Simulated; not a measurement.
# Magnetic order in a calculation of FeCl₃

FeCl₃ (space group P1, No. 1). Collinear spins, LDA. Red arrows stand for moments up, blue ones for moments down; the arrows' direction in space is only a way to draw them. Other atoms are drawn small. Thin lines mark a cell that repeats in the calculation.

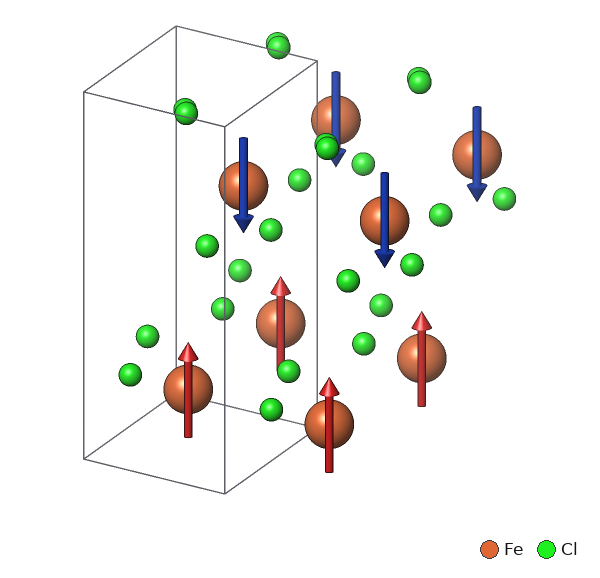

The Fe atoms carry 3.48 μB each, as the program attributes them to the atoms. Weaker moments, up to 0.26 μB on Cl, have no arrow. Counted once each, as many moments point up as down, so the order is antiferromagnetic; the picture shows some atoms more than once. Seen from any one Fe atom, both Fe at 3.76 Å are parallel; the one Fe at 4.88 Å is antiparallel; the one Fe at 5.02 Å is antiparallel. Without a Hubbard U, LDA tends to make the moments of such a compound too small and may leave it a metal where the real one insulates. Whether this order is the lowest in energy takes runs of other orders to tell.

Run time: 70 s on 4 threads of Arm Neoverse V1, shared host (SCF, LDA, spin-polarised, FeCl3, 8 atoms, k-mesh 8×4×4, cutoff 420 eV).
